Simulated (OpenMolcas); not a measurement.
## Ni²⁺: multiconfigurational calculation

- system: Ni²⁺, among 6 point charges of −2 e at 1.79 Å, octahedron (Oh), whose field is part of the energies.
- method: state-averaged CASSCF, active space 8 electrons in the shell 3d, basis ANO-RCC-VDZP, DKH2 scalar Hamiltonian, spin-orbit coupling by RASSI with atomic mean-field integrals (OpenMolcas)

### Input file
```
&GATEWAY
Coord
1

Ni 0.0 0.0 0.0
Basis=ANO-RCC-VDZP
Group=XYZ
NoMove
AngMom=0.0 0.0 0.0
AMFI
XField
3 Angstrom 0
1.790000 0.000000 0.000000 -2.000000
0.000000 1.790000 0.000000 -2.000000
0.000000 0.000000 1.790000 -2.000000
&SEWARD
&RASSCF
FileOrb=start.orb
Symmetry=1
Spin=3
nActEl=8 0 0
Inactive=3 6
Ras2=5 0
CIRoot=10 10 1
SDav=10
CIMx=300
Iter=120 100
PrWF=0.3
OrbListing=Nothing
MaxOrb=0
>>> COPY $Project.JobIph JOB001
&RASSCF
FileOrb=start.orb
Symmetry=1
Spin=1
nActEl=8 0 0
Inactive=3 6
Ras2=5 0
CIRoot=15 15 1
SDav=15
CIMx=300
Iter=120 100
PrWF=0.3
OrbListing=Nothing
MaxOrb=0
>>> COPY $Project.JobIph JOB002
&RASSI
NrOfJobIphs=2 10 15
1 2 3 4 5 6 7 8 9 10
1 2 3 4 5 6 7 8 9 10 11 12 13 14 15
IphNames
JOB001
JOB002
EJob
SpinOrbit
DIPRint=1.0
SOCoupling=1000.0
Subsets=2
Property=9
'ANGMOM' 1 'ANGMOM' 2 'ANGMOM' 3 'MLTPL  1' 1 'MLTPL  1' 2 'MLTPL  1' 3
'AMFI' 1 'AMFI' 2 'AMFI' 3
SOProperty=3
'ANGMOM' 1 'ANGMOM' 2 'ANGMOM' 3
```

The file start.orb holds starting orbitals from an earlier step. A driver script formed the levels outside the program, from RASSI's spin-orbit matrix and the active-space energies, averaged over the components of each term or state.

Hardware: 1 thread of AMD EPYC (Zen 4), 64 GiB of memory available, shared host.

Run as:
```bash
OMP_NUM_THREADS=1 MOLCAS_MEM=1689 MOLCAS_PROJECT=a pymolcas a.inp > a.log  # once for each step of the input, in one work folder
```

### The program's output (extracts)
```
--- SEWARD ---
Basis set label: NI.ANO-RCC...5S4P2D1F.

      Electronic valence basis set:
      ------------------
      Associated Effective Charge  28.000000 au
      Associated Actual Charge     28.000000 au
      Nuclear Model: Point charge

      Shell  nPrim  nBasis  Cartesian Spherical Contaminant
         s      21       5        X
         p      15       4        X
         d      10       2                 X
         f       6       1                 X
                  Relativistic Douglas-Kroll-Hess integrals:
                    - DKH order of Hamiltonian: 2
                    - DKH order of Properties : 0
                  Atomic mean-field integrals
--- RASSCF ---
Wave function specifications:
      -----------------------------

      Number of closed shell electrons          18
      Number of electrons in active shells       8
      Max number of holes in RAS1 space          0
      Max nr of electrons in RAS3 space          0
      Number of inactive orbitals                9
      Number of active orbitals                  5
      Number of secondary orbitals              20
      Spin quantum number                      1.0
      State symmetry                             1
Orbital specifications:
      -----------------------

      Symmetry species                           1   2
                                                ag  au
      Frozen orbitals                            0   0
      Inactive orbitals                          3   6
      Active orbitals                            5   0
      RAS1 orbitals                              0   0
      RAS2 orbitals                              5   0
      RAS3 orbitals                              0   0
      Secondary orbitals                         7  13
      Deleted orbitals                           0   0
      Number of basis functions                 15  19
      Number of CSFs                            10
      Number of root(s) required                10
      Iter CI   SX   CI       RASSCF       Energy    max ROT     max BLB   max BLB  Level Ln srch  Step   QN
          iter iter root      energy       change     param      element    value   shift minimum  type update
 Nr of preliminary CI iterations:   1
      Total energies have been shifted. Add                -1000.00 au
        1   1    6    0  -525.19899668    0.00E+00  -7.71E-02    6  13 1  3.55E-01*  0.64   0.00    SX    NO
        2   1    6    0  -525.25322229   -5.42E-02*  3.28E-02    5  11 2  2.04E-01*  0.88   0.00    SX    NO
        3   1    6    0  -525.26918810   -1.60E-02* -1.88E-02    8  15 1  8.56E-02*  0.74   0.00    SX    NO
        4   1    6    0  -525.27270317   -3.52E-03* -9.47E-03    5  11 2  4.84E-02*  0.81   0.00    SX    NO
        5   1    5    0  -525.27378584   -1.08E-03* -3.29E-03    5  11 2 -2.46E-02*  0.77   0.66    QN   YES
        6   1    4    0  -525.27418801   -4.02E-04* -6.58E-04    8  15 1  2.92E-03*  0.78   1.03    QN   YES
        7   1    4    0  -525.27419535   -7.34E-06* -5.10E-04    8  15 1  1.07E-03*  0.78   1.78    LS   YES
        8   1    4    0  -525.27419708   -1.73E-06* -9.76E-05    7  14 1 -5.39E-04*  0.78   1.00    QN   YES
        9   1    3    0  -525.27419730   -2.27E-07* -8.33E-06    4  11 1 -4.00E-05   0.78   1.07    QN   YES
       10   1    3    0  -525.27419731   -1.30E-09   7.52E-07    5  11 2 -7.08E-06   0.78   1.08    QN   YES
      Convergence after 10 iterations
       11   1    3    0  -525.27419731   -3.89E-11   7.52E-07    6  12 2 -2.02E-06   0.78   1.08    QN   YES
      Natural orbitals and occupation numbers for root  1
      sym 1:   2.000000   2.000000   1.000000   2.000000   1.000000
      Natural orbitals and occupation numbers for root  2
      sym 1:   1.078524   1.921476   1.078524   2.000000   1.921476
      Natural orbitals and occupation numbers for root  3
      sym 1:   2.000000   1.111203   1.888797   1.888797   1.111203
::    RASSCF root number  1 Total energy:  -1525.33955438
::    RASSCF root number  2 Total energy:  -1525.30729754
::    RASSCF root number  3 Total energy:  -1525.30729754
::    RASSCF root number  4 Total energy:  -1525.30729754
::    RASSCF root number  5 Total energy:  -1525.28296641
::    RASSCF root number  6 Total energy:  -1525.28296641
::    RASSCF root number  7 Total energy:  -1525.28296641
::    RASSCF root number  8 Total energy:  -1525.21054227
::    RASSCF root number  9 Total energy:  -1525.21054227
::    RASSCF root number 10 Total energy:  -1525.21054227
--- RASSCF ---
Wave function specifications:
      -----------------------------

      Number of closed shell electrons          18
      Number of electrons in active shells       8
      Max number of holes in RAS1 space          0
      Max nr of electrons in RAS3 space          0
      Number of inactive orbitals                9
      Number of active orbitals                  5
      Number of secondary orbitals              20
      Spin quantum number                      0.0
      State symmetry                             1
Orbital specifications:
      -----------------------

      Symmetry species                           1   2
                                                ag  au
      Frozen orbitals                            0   0
      Inactive orbitals                          3   6
      Active orbitals                            5   0
      RAS1 orbitals                              0   0
      RAS2 orbitals                              5   0
      RAS3 orbitals                              0   0
      Secondary orbitals                         7  13
      Deleted orbitals                           0   0
      Number of basis functions                 15  19
      Number of CSFs                            15
      Number of root(s) required                15
      Iter CI   SX   CI       RASSCF       Energy    max ROT     max BLB   max BLB  Level Ln srch  Step   QN
          iter iter root      energy       change     param      element    value   shift minimum  type update
 Nr of preliminary CI iterations:   1
      Total energies have been shifted. Add                -1000.00 au
        1   1    3    0  -525.18977779    0.00E+00  -2.69E-03    6  13 1 -1.23E-02*  0.78   0.00    SX    NO
        2   1    5    0  -525.18988510   -1.07E-04* -7.20E-04    4  12 2 -8.56E-03*  0.77   0.00    SX    NO
        3   1    5    0  -525.18990453   -1.94E-05*  6.20E-04    6  13 1 -2.84E-03*  0.78   0.00    SX    NO
        4   1    5    0  -525.18990926   -4.74E-06*  2.48E-04    4  12 2 -1.91E-03*  0.77   0.00    SX    NO
        5   1    4    0  -525.18991057   -1.30E-06* -1.08E-04    4  12 2  8.44E-04*  0.78   0.65    QN   YES
        6   1    3    0  -525.18991110   -5.34E-07*  8.85E-06    6  13 1 -4.07E-05   0.77   1.01    QN   YES
        7   1    3    0  -525.18991110   -1.73E-09   5.00E-06    6  13 1 -1.40E-05   0.77   1.51    QN   YES
      Convergence after  7 iterations
        8   1    3    0  -525.18991110   -2.59E-10   5.00E-06    5  12 1  1.52E-06   0.77   1.51    QN   YES
      Natural orbitals and occupation numbers for root  1
      sym 1:   1.927973   1.999747   1.076553   1.919175   1.076553
      Natural orbitals and occupation numbers for root  2
      sym 1:   1.969957   1.898183   1.076553   1.978755   1.076553
      Natural orbitals and occupation numbers for root  3
      sym 1:   1.227913   1.762876   1.992438   1.823862   1.192912
::    RASSCF root number  1 Total energy:  -1525.25166758
::    RASSCF root number  2 Total energy:  -1525.25166758
::    RASSCF root number  3 Total energy:  -1525.22594282
::    RASSCF root number  4 Total energy:  -1525.22594282
::    RASSCF root number  5 Total energy:  -1525.22594282
::    RASSCF root number  6 Total energy:  -1525.20203190
::    RASSCF root number  7 Total energy:  -1525.19351513
::    RASSCF root number  8 Total energy:  -1525.19351513
::    RASSCF root number  9 Total energy:  -1525.19351513
::    RASSCF root number 10 Total energy:  -1525.17524412
::    RASSCF root number 11 Total energy:  -1525.17524412
::    RASSCF root number 12 Total energy:  -1525.17215558
::    RASSCF root number 13 Total energy:  -1525.17215558
::    RASSCF root number 14 Total energy:  -1525.17215558
::    RASSCF root number 15 Total energy:  -1525.01797062
--- RASSI ---
SPIN-FREE ENERGIES:
  (Shifted by EMIN (a.u.) =      -1525.3395543819)

 SF State       Relative EMIN(au)   Rel lowest level(eV)    D:o, cm**(-1)      L_eff

     1             0.0000000000        0.0000000000              0.0000         3.0
     2             0.0322568400        0.8777533328           7079.5581         3.0
     3             0.0322568400        0.8777533328           7079.5581         3.0
     4             0.0322568400        0.8777533328           7079.5581         3.0
     5             0.0565879695        1.5398370941          12419.6237         3.0
     6             0.0565879695        1.5398370941          12419.6237         3.0
     7             0.0565879695        1.5398370941          12419.6237         3.0
    11             0.0878868062        2.3915218283          19288.9244         2.4
    12             0.0878868062        2.3915218283          19288.9244         2.4
    13             0.1136115651        3.0915281805          24934.8564         2.2
    14             0.1136115651        3.0915281805          24934.8564         2.2
    15             0.1136115651        3.0915281805          24934.8564         2.2
    10             0.1290121097        3.5105983481          28314.8852         1.1
     8             0.1290121097        3.5105983481          28314.8852         1.1
     9             0.1290121097        3.5105983481          28314.8852         1.1
    16             0.1375224782        3.7421772705          30182.6952         4.0
    17             0.1460392475        3.9739303698          32051.9100         4.0
    18             0.1460392475        3.9739303698          32051.9100         4.0
    19             0.1460392475        3.9739303698          32051.9100         4.0
    20             0.1643102623        4.4711100117          36061.9342         3.7
    21             0.1643102623        4.4711100117          36061.9342         3.7
    22             0.1673987994        4.5551533869          36739.7898         3.9
    23             0.1673987994        4.5551533869          36739.7898         3.9
    24             0.1673987994        4.5551533869          36739.7898         3.9
    25             0.3215837604        8.7507399139          70579.4773         0.3
     Dipole printing threshold changed to   1.00000000E+00
Eigenvalues of complex Hamiltonian:
   -----------------------------------
  (Shifted by EMIN (a.u.) =      -1525.3395543819)

 SO State       Relative EMIN(au)   Rel lowest level(eV)    D:o, cm**(-1)     J-value

     1            -0.0006636418        0.0000000000              0.0000         2.8
     2            -0.0006636418        0.0000000000              0.0000         2.7
     3            -0.0006636418        0.0000000000              0.0000         2.7
     4             0.0303816876        0.8447864485           6813.6622         2.8
     5             0.0303816876        0.8447864485           6813.6622         3.0
     6             0.0310849903        0.8639242903           6968.0193         2.4
     7             0.0310849903        0.8639242903           6968.0193         3.0
     8             0.0310849903        0.8639242903           6968.0193         3.0
     9             0.0331079741        0.9189724840           7412.0129         2.4
    10             0.0331079741        0.9189724840           7412.0129         2.4
    11             0.0331079741        0.9189724840           7412.0129         2.4
    12             0.0337595768        0.9367034976           7555.0232         2.4
    13             0.0520478341        1.4343523294          11568.8317         3.1
    14             0.0547094985        1.5067799089          12152.9996         2.9
    15             0.0547094985        1.5067799089          12152.9996         2.9
    16             0.0547094985        1.5067799089          12152.9996         2.4
    17             0.0590303419        1.6243560475          13101.3151         2.2
    18             0.0590303419        1.6243560476          13101.3151         1.7
    19             0.0590311201        1.6243772226          13101.4859         2.2
    20             0.0590311201        1.6243772226          13101.4859         2.2
    21             0.0590311201        1.6243772226          13101.4859         2.0
    22             0.0883141971        2.4212103411          19528.3784         2.2
    23             0.0883141971        2.4212103411          19528.3784         1.7
    24             0.1123737799        3.0759049417          24808.8465         1.3
    25             0.1123737799        3.0759049416          24808.8465         1.9
    26             0.1123737799        3.0759049416          24808.8465         1.9
    27             0.1278443839        3.4968815222          28204.2516         1.4
    28             0.1278443839        3.4968815222          28204.2516         1.8
    29             0.1290019063        3.5283793129          28458.2984         1.8
    30             0.1290019063        3.5283793129          28458.2984         1.1
    31             0.1290019063        3.5283793129          28458.2984         1.8
    32             0.1304558944        3.5679443437          28777.4119         1.0
    33             0.1304558944        3.5679443437          28777.4119         0.8
    34             0.1304558944        3.5679443437          28777.4119         0.8
    35             0.1315726110        3.5983317490          29022.5028         0.4
    36             0.1377015134        3.7651076800          30367.6414         3.1
    37             0.1461430466        3.9948135017          32220.3438         3.7
    38             0.1461430466        3.9948135017          32220.3438         1.6
    39             0.1461430466        3.9948135017          32220.3438         3.8
    40             0.1644833772        4.4938793203          36245.5811         3.1
    41             0.1644833772        4.4938793203          36245.5811         2.8
Weights of the five most important spin-orbit-free states for each spin-orbit state.

 SO State  Total energy (au)           Spin-free states, spin, and weights
 -------------------------------------------------------------------------------------------------------
    1        -0.000664       1 1.0  0.9822    4 1.0  0.0074    2 1.0  0.0062    3 1.0  0.0035   15 0.0  0.0003
    2        -0.000664       1 1.0  0.9822    3 1.0  0.0075    2 1.0  0.0053    4 1.0  0.0043   14 0.0  0.0003
    3        -0.000664       1 1.0  0.9822    3 1.0  0.0061    2 1.0  0.0056    4 1.0  0.0054   13 0.0  0.0002
    4         0.030382       4 1.0  0.6196    3 1.0  0.1935    2 1.0  0.1541    7 1.0  0.0143    5 1.0  0.0127
    5         0.030382       2 1.0  0.4907    3 1.0  0.4513    4 1.0  0.0252    6 1.0  0.0170    5 1.0  0.0071
    6         0.031085       4 1.0  0.4901    3 1.0  0.4725    2 1.0  0.0206    5 1.0  0.0079    6 1.0  0.0073
    7         0.031085       2 1.0  0.4723    4 1.0  0.4307    3 1.0  0.0802    7 1.0  0.0077    6 1.0  0.0073
    8         0.031085       2 1.0  0.4904    3 1.0  0.4305    4 1.0  0.0624    7 1.0  0.0075    5 1.0  0.0071
    9         0.033108       4 1.0  0.4743    3 1.0  0.4607    2 1.0  0.0341    1 1.0  0.0170    5 1.0  0.0060
   10         0.033108       2 1.0  0.4733    4 1.0  0.4133    3 1.0  0.0825    1 1.0  0.0170    7 1.0  0.0056
   11         0.033108       2 1.0  0.4617    3 1.0  0.4259    4 1.0  0.0816    1 1.0  0.0170    7 1.0  0.0058
   12         0.033760       3 1.0  0.3333    2 1.0  0.3333    4 1.0  0.3333    1 1.0  0.0000    6 1.0  0.0000
```

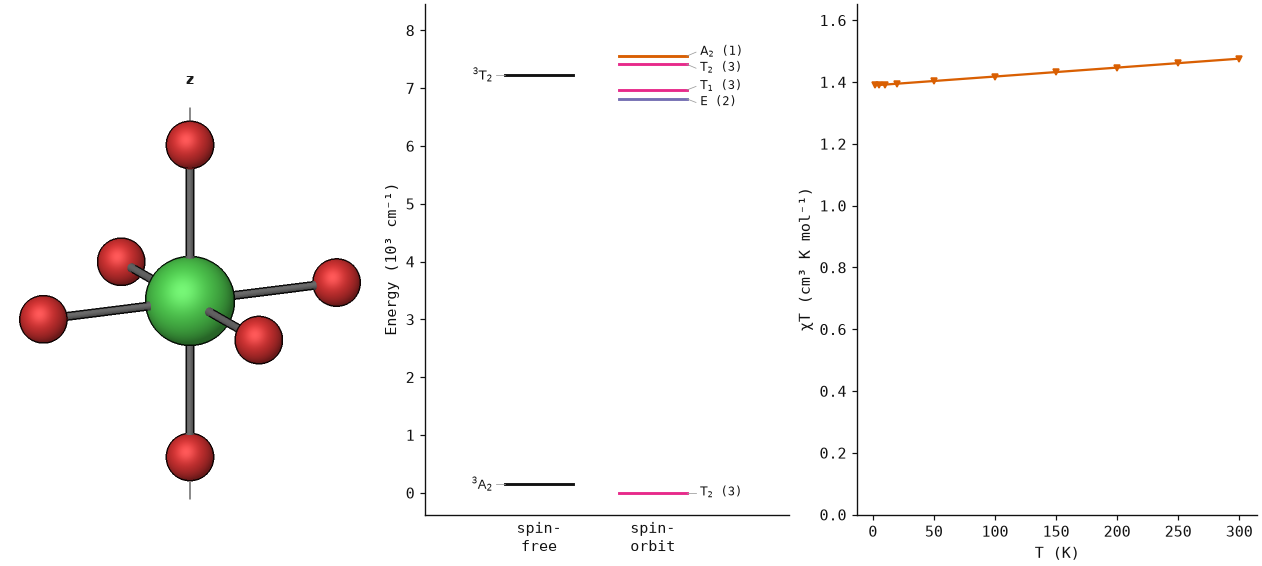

**Figure 1.** Ni²⁺ (3d⁸) among 6 point charges of −2 e at 1.79 Å, arranged as: octahedron (Oh), with its levels and susceptibility. Labels give the representation in O, Td, D4 or D3 as the site allows (double group for half-integer spin) where it could be assigned and, in brackets, the degeneracy; spin-free states, where drawn, share the zero of the spin-orbit levels. Powder susceptibility by Van Vleck's formula. The ground level is T₂, 3-fold degenerate, 100 % from states of spin multiplicity 3. The next level lies at 6,810 cm⁻¹ (E). The lowest spin-free state is ³A₂, from the free-ion F term; of the same spin there follows at 7,080 cm⁻¹ (³T₂) above it. χT is 1.39 cm³ K mol⁻¹ at 2 K and 1.48 at 300 K, an effective moment of 3.44 μB.

### Summary

```
                                 quantity                value
                                  outcome            converged
      energy of the lowest spin-free term  −1525.33955 hartree
    energy of the lowest spin-orbit level  −1525.34022 hartree
largest spread among components of a term             0.0 cm⁻¹
                                wall time                  6 s
```

### Remarks

Without dynamic correlation the splittings between terms come out too large, often by 20 to 50 %. Caveats: point charges lack covalency, field too small at true ligand charges.
